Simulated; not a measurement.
**Run report: Ge$_{5}$H$_{2}$, geometry relaxation (part 1 of 3)**

Ge$_{5}$H$_{2}$ (slab, 28 atoms in the cell), computed with DFT PBE, scalar-relativistic, plane waves, PAW, no spin polarisation.

The structure derives from an entry of the Crystallography Open Database. The input holds or restrains some coordinates. Forces given for the steps count only the free coordinates.

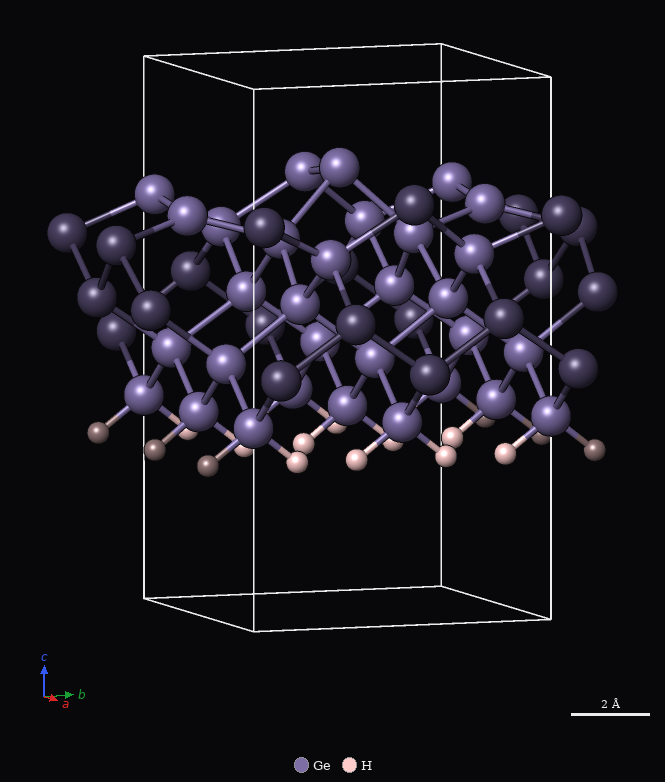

Figure 1. The starting structure (ball-and-stick view of the cell of the calculation, with the vacuum cut short, seen slightly off an axis; neighbours outside the cell are drawn fainter). An atom can appear more than once, as a periodic image.

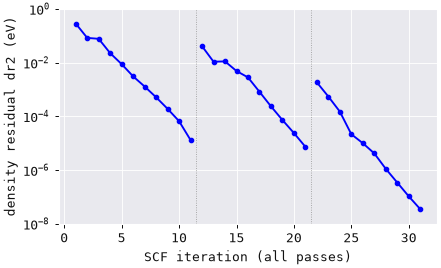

Figure 2. Convergence of the self-consistent field: density residual dr2 against the SCF iteration. The dotted lines part the SCF passes of the relaxation: geometry steps, rejected trials and re-solves on a re-selected basis. The passes take 11, 10 and 10 iterations.

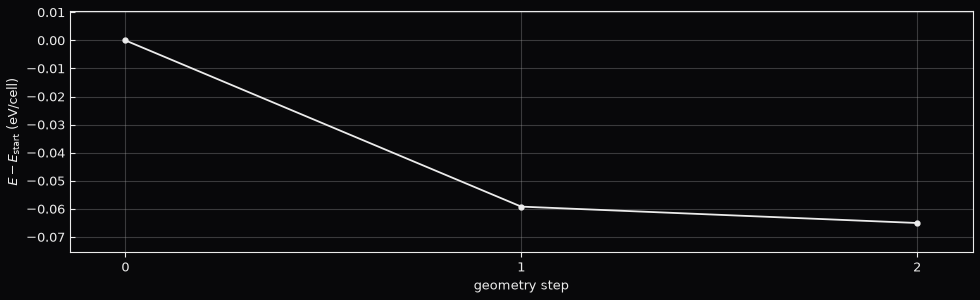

Figure 3. Progress of the restrained relaxation, step by step (the first geometry is step 0 here and step 1 in the log).

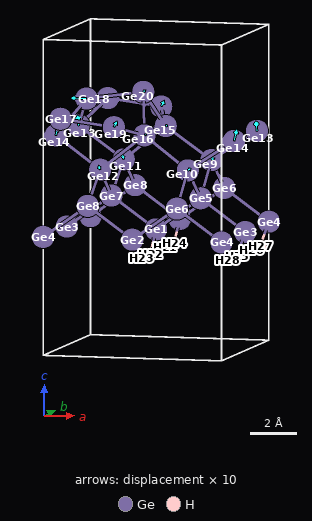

Figure 4. The starting structure with the displacements as teal arrows, magnified 10 times (ball-and-stick view of the cell of the calculation, with the vacuum cut short, seen slightly off an axis). After 2 geometry steps the energy has fallen by 65.0 meV per cell of the calculation. The largest force component goes from 0.58 to 0.018 eV/Å. Ge18 moves most: 0.080 Å. H stays in place. The cell stays as it was. Among the contacts that change: Ge18–Ge20 2.619 → 2.713 Å, Ge13–Ge18 2.592 → 2.507 Å, Ge7–Ge11 2.454 → 2.472 Å, Ge10–Ge14 2.506 → 2.519 Å. Among the angles that change: Ge13–Ge17–Ge14 118.1° → 120.8°, Ge11–Ge13–Ge18 93.6° → 95.8°. (Atoms are counted from 1 in the order of the input.)

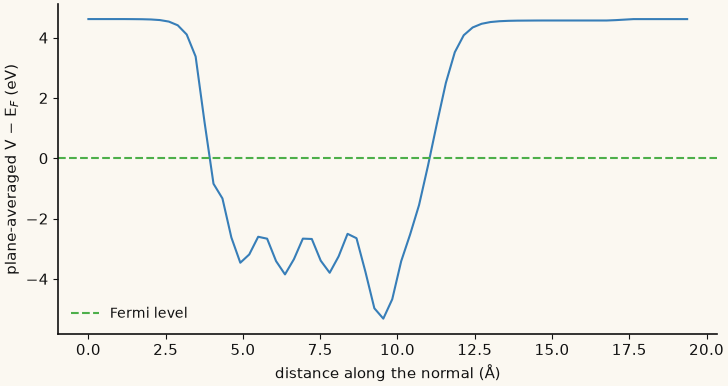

Figure 5. Plane average of the electrostatic potential energy of an electron across the cell, from the Fermi level. The vacuum level lies 4.57 eV above the Fermi level on the upper side and 4.62 eV on the lower.

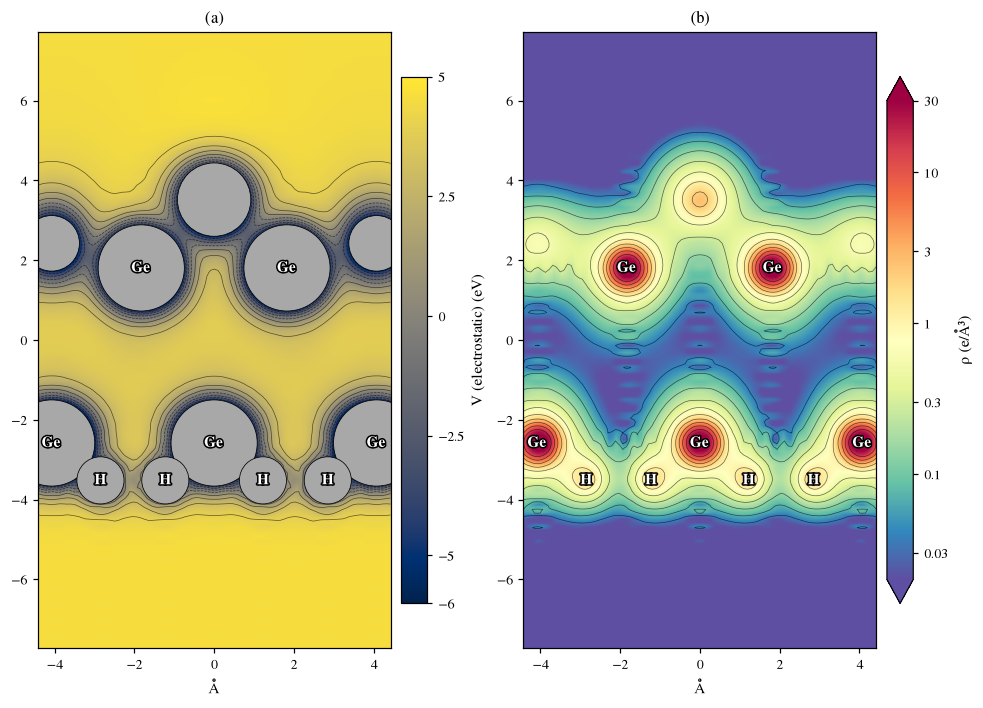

Figure 6. (a) electrostatic potential (local pseudopotential plus Hartree) felt by an electron; (b) valence electron density on the (100) plane of the calculation cell, a cut from vacuum to vacuum. Grey discs, where drawn, cover atomic cores. Ge–H (1.54 Å): ρ at the midpoint is about 1.1 e/Å³, with its minimum of 0.9 e/Å³ about 0.9 Å from Ge. The density dies away to nearly zero in the vacuum. The fields are those of the smooth PAW valence density.

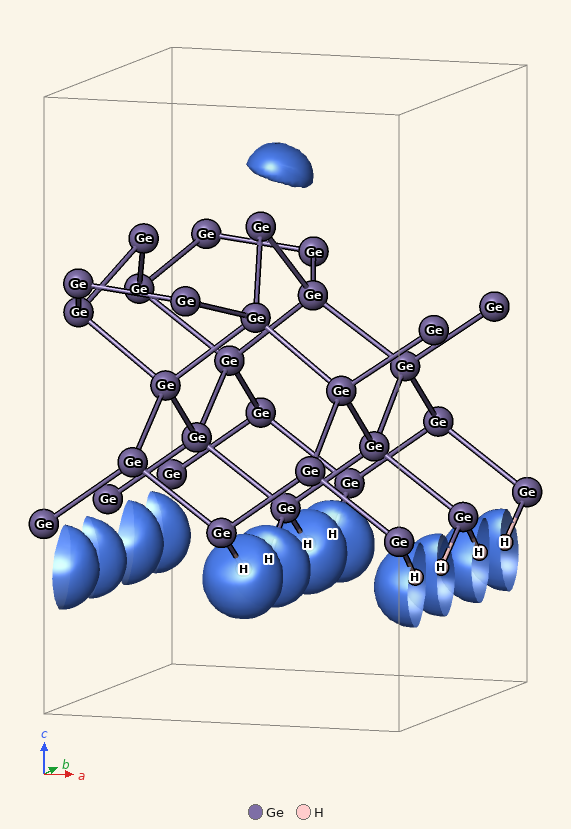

Figure 7. Isosurface of the electron localisation function at 0.85 (blue), seen slightly off an axis. Core shells and regions of very low density are left out. Sticks mark near contacts. Along the contacts the grid gives the following. Ge–H (1.54 Å): the ELF climbs to about 1 towards the hydrogen, as it does in any bond to H. Ge–Ge (2.46 Å): the ELF peaks at about 0.70 between the atoms.

The input and output of the run follow.

## Input
```yaml
crystal:
  lattice:
    - [8.1473826809, 0.0, 0.0]
    - [0.0, 8.1473826809, 0.0]
    - [0.0, 0.0, 19.5175094652]
  atoms:
    - { symbol: Ge, position: [0.5, 0.5, 0.2513865784] }
    - { symbol: Ge, position: [0.5, 0.0, 0.2513865784] }
    - { symbol: Ge, position: [0.0, 0.5, 0.2513865784] }
    - { symbol: Ge, position: [0.0, 0.0, 0.2513865784] }
    - { symbol: Ge, position: [0.75, 0.5, 0.3251801834] }
    - { symbol: Ge, position: [0.75, 0.0, 0.3251801834] }
    - { symbol: Ge, position: [0.25, 0.5, 0.3251801834] }
    - { symbol: Ge, position: [0.25, 0.0, 0.3251801834] }
    - { symbol: Ge, position: [0.7445681644, 0.7487873987, 0.4004210563] }
    - { symbol: Ge, position: [0.7445681644, 0.2512126014, 0.4004210563] }
    - { symbol: Ge, position: [0.2531564191, 0.7489280032, 0.3959271678] }
    - { symbol: Ge, position: [0.2531564191, 0.2510719968, 0.3959271678] }
    - { symbol: Ge, position: [0.0022083521, 0.7413369858, 0.4705098191] }
    - { symbol: Ge, position: [0.0022083521, 0.2586630142, 0.4705098191] }
    - { symbol: Ge, position: [0.495003897, 0.7245429293, 0.4759140546] }
    - { symbol: Ge, position: [0.495003897, 0.2754570707, 0.4759140546] }
    - { symbol: Ge, position: [0.0972698949, 0.0, 0.5216613455] }
    - { symbol: Ge, position: [0.1105807394, 0.5, 0.5443076775] }
    - { symbol: Ge, position: [0.3965175568, 0.0, 0.5062567906] }
    - { symbol: Ge, position: [0.4286885671, 0.5, 0.5635209552] }
    - { symbol: H, position: [0.5083944213, 0.650208335, 0.2033868863] }
    - { symbol: H, position: [0.5083944213, 0.349791665, 0.2033868863] }
    - { symbol: H, position: [0.5083944213, 0.150208335, 0.2033868863] }
    - { symbol: H, position: [0.5083944213, -0.150208335, 0.2033868863] }
    - { symbol: H, position: [-0.0083944213, 0.349791665, 0.2033868863] }
    - { symbol: H, position: [-0.0083944213, 0.650208335, 0.2033868863] }
    - { symbol: H, position: [-0.0083944213, -0.150208335, 0.2033868863] }
    - { symbol: H, position: [-0.0083944213, 0.150208335, 0.2033868863] }
basis:
  ecutwfc: 420
kpoints:
  mp_grid: { grid: [3, 3, 1] }
hamiltonian:
  xc: pbe
scf:
  occupations: { method: gaussian, width: 0.05 }
output:
  forces: true
  eigenvalues: true
  write_density: true
  write_potential: true
  elf: true
  volumetric_format: npy
relax:
  adjacent_minimum: "off"
  f_tol: 0.03
  max_steps: 30
  constraints:
    - { sites: [0, 1, 2, 3, 4, 5, 6, 7, 20, 21, 22, 23, 24, 25, 26, 27] }
    - { sites: [16, 17], fix: z }
efield:
  axis: 3
  dipole_correction: true
  ramp_width: 0.04
```

Run as:
```bash
dft run input.yaml --threads 4 --pin off --max-ram 12288MiB --backend cpu --events-out ev --progress --plain --runs-dir out
```

## The program's output
```
Engine: dft, aarch64-unknown-linux-gnu
Pseudopotentials: kind: paw
Pseudopotential: Ge, paw, valence charge 14, recommended cutoff 420 eV (normal), Ge.paw
Pseudopotential: H, paw, valence charge 1, recommended cutoff 420 eV (normal), H.paw
Functional definition: PBE
  parameter kappa = 0.804
  parameter beta = 0.06672455060314922
  exchange = pbe_x(kappa = kappa, mu = beta*pi^2/3)
  correlation = pbe_c(beta = beta)
Crystal: 28 atoms, lattice volume = 1295.569 Å³
Basis set: ecut = 420 eV, 25345 PW (Γ), exchange–correlation on 120×120×270 points (8 copies of the dense FFT grid, shifted against one another)
Bands: 173, of which v1, the nominal top of the filled ones, is band 144 counted from 1 (143 counted from 0)
Symmetry: 2 space group operations
Space group: Pm (ITA 6), of the structure as read, at distance tolerance 1.1e-4 Å
k-points: 4 of 9 (time reversal used)
Non-local potential: Ge, projectors of the file, l = 0: 2, l = 1: 2, l = 2: 3, l = 3: 1
Non-local potential: H, projectors of the file, l = 0: 2, l = 1: 1
PAW form: soft (Blöchl's): semilocal exchange-correlation on the pseudo side does not see the compensation charge
PAW one-centre angular grid: Ge, 590 points (default); XC on 64 Gauss nodes
PAW one-centre angular grid: H, 110 points (default); XC on 64 Gauss nodes
Initial density: superposition of atomic densities (neutral atoms: chi_scale 0, normalization atom), corrected by the library's trained network
Initial wavefunctions: pseudopotential atomic-orbital guess
Functional: x = pbe(κ = 0.804, μ = 0.2195149727645171), c = pbe(β = 0.06672455060314922)
SCF iter   1: F=—  HF=-86020.172161 eV  |F-HF|=—  |Δ(HF+E_count)|=         —  Δρ=2.05e-3  dr2=2.87e-1  ethr=1.77e-3  p=-0.034 e·Å  D=-4.82e-3 V/Å  ΔV_dip=0.09 eV  dr2_dipole=7.26e-2  V_vac-E_F(+/−)=4.67/4.57 eV  ⟨swp⟩=6.0  Hψ=2494  notcnv=0  defer=40
efield: sawtooth ramp at fractional position 0.8635 (placed from the atoms, in the widest stretch of the axis that holds none; the zero of the levels goes with the place), width 0.0400; the density the first Hamiltonian is built on has a dipole p = -0.034 e·Å; the dipole correction subtracts the counter field D = -4.82e-3 V/Å, which shifts the + side's vacuum level by +0.09 eV against the − side's; the planar-averaged density in the ramp window peaks in size at 4.8e-5 e/Å³
preconditioner: auto → LDOS  [metal: Δε(μ)=0.035 eV  Ē_g=21.580 eV  σ=0.050 eV  W_gap=0.37  n_scr=200 (ndim 8)  ℏωp=17.5 eV  f_vac=0.568  D(μ)=14.64/eV (n_scr^D=56)  β→1.0]
SCF iter   2: F=—  HF=-86020.149865 eV  |F-HF|=—  |Δ(HF+E_count)|=   2.23e-2  Δρ=1.45e-3  dr2=8.41e-2  ethr=9.97e-5  p=-0.044 e·Å  D=-6.21e-3 V/Å  ΔV_dip=0.12 eV  dr2_dipole=1.29e-2  V_vac-E_F(+/−)=4.62/4.50 eV  ⟨swp⟩=2.8  Hψ=1400  notcnv=0  defer=91
SCF iter   3: F=—  HF=-86020.143178 eV  |F-HF|=—  |Δ(HF+E_count)|=   6.69e-3  Δρ=9.67e-4  dr2=7.76e-2  ethr=2.92e-5  p=-0.022 e·Å  D=-3.01e-3 V/Å  ΔV_dip=0.06 eV  dr2_dipole=2.06e-2  V_vac-E_F(+/−)=4.61/4.56 eV  ⟨swp⟩=2.0  Hψ=1196  notcnv=0  defer=91
SCF iter   4: F=—  HF=-86020.134510 eV  |F-HF|=—  |Δ(HF+E_count)|=   8.67e-3  Δρ=5.85e-4  dr2=2.27e-2  ethr=2.69e-5  p=-0.009 e·Å  D=-1.28e-3 V/Å  ΔV_dip=0.03 eV  dr2_dipole=4.77e-3  V_vac-E_F(+/−)=4.59/4.56 eV  ⟨swp⟩=2.0  Hψ=727  notcnv=0  defer=91
SCF iter   5: F=—  HF=-86020.132344 eV  |F-HF|=—  |Δ(HF+E_count)|=   2.17e-3  Δρ=4.14e-4  dr2=8.85e-3  ethr=7.87e-6  p=0.007 e·Å  D=1.03e-3 V/Å  ΔV_dip=-0.02 eV  dr2_dipole=1.04e-3  V_vac-E_F(+/−)=4.57/4.59 eV  ⟨swp⟩=2.0  Hψ=725  notcnv=0  defer=91
SCF iter   6: F=—  HF=-86020.131921 eV  |F-HF|=—  |Δ(HF+E_count)|=   4.22e-4  Δρ=2.66e-4  dr2=3.10e-3  ethr=3.07e-6  p=0.017 e·Å  D=2.34e-3 V/Å  ΔV_dip=-0.05 eV  dr2_dipole=3.29e-5  V_vac-E_F(+/−)=4.56/4.61 eV  ⟨swp⟩=2.0  Hψ=1025  notcnv=0  defer=91
SCF iter   7: F=—  HF=-86020.131698 eV  |F-HF|=—  |Δ(HF+E_count)|=   2.23e-4  Δρ=1.82e-4  dr2=1.30e-3  ethr=1.08e-6  p=0.017 e·Å  D=2.37e-3 V/Å  ΔV_dip=-0.05 eV  dr2_dipole=1.55e-6  V_vac-E_F(+/−)=4.57/4.61 eV  ⟨swp⟩=2.0  Hψ=1064  notcnv=0  defer=91
SCF iter   8: F=—  HF=-86020.131616 eV  |F-HF|=—  |Δ(HF+E_count)|=   8.19e-5  Δρ=1.11e-4  dr2=5.17e-4  ethr=4.51e-7  p=0.015 e·Å  D=2.10e-3 V/Å  ΔV_dip=-0.04 eV  dr2_dipole=2.01e-7  V_vac-E_F(+/−)=4.57/4.61 eV  ⟨swp⟩=2.0  Hψ=1059  notcnv=0  defer=91
SCF iter   9: F=—  HF=-86020.131577 eV  |F-HF|=—  |Δ(HF+E_count)|=   3.91e-5  Δρ=6.68e-5  dr2=1.92e-4  ethr=1.80e-7  p=0.014 e·Å  D=1.98e-3 V/Å  ΔV_dip=-0.04 eV  dr2_dipole=2.10e-9  V_vac-E_F(+/−)=4.57/4.61 eV  ⟨swp⟩=2.0  Hψ=1179  notcnv=0  defer=91
SCF iter  10: F=—  HF=-86020.131562 eV  |F-HF|=—  |Δ(HF+E_count)|=   1.56e-5  Δρ=3.88e-5  dr2=6.66e-5  ethr=6.67e-8  p=0.014 e·Å  D=1.96e-3 V/Å  ΔV_dip=-0.04 eV  dr2_dipole=9.73e-8  V_vac-E_F(+/−)=4.57/4.61 eV  ⟨swp⟩=2.0  Hψ=1179  notcnv=0  defer=91
SCF iter  11: F=-86020.131547 eV  HF=-86020.131555 eV  |F-HF|=7.76e-6  |Δ(HF+E_count)|=   6.88e-6  Δρ=1.86e-5  dr2=1.32e-5  ethr=7.81e-9  p=0.015 e·Å  D=2.07e-3 V/Å  ΔV_dip=-0.04 eV  dr2_dipole=3.58e-8  V_vac-E_F(+/−)=4.57/4.61 eV  ⟨swp⟩=16.0  Hψ=6260  notcnv=0
SCF 1 converged in 11 iterations: F = -86020.131547 eV  dr2 = 1.32e-5
  greatest PAW one-centre occupation: 0.998 electrons in one spin orbital (limit 2), on the Ge atom at site 19 (counted from 0), in its partial waves of l = 2
relax step   1: F+E_penalty+E_count = -86020.13154695 eV  Δ(F+E_penalty+E_count) = +0.000e0 eV  max|allowed force component| = 5.816e-1 eV/Å  Δτ_max = 0.0000 Å  (11 SCF iters, dr2 threshold 2.25e-5 eV, accepted)
Initial density: handed on by an earlier stage of this run
Initial wavefunctions: those handed on with the density
iter 1 solved again at ethr=1.38e-5 eV; its pass at ethr=3.10e-3 eV (dr2=3.97e-2 eV) is discarded
```

The PBE relaxation behind this (28 atoms in its input) took 2.5 min of wall time on 4 threads of Arm Neoverse V1, with a peak memory of 3.5 GiB. The host was shared, and the program was a development build.
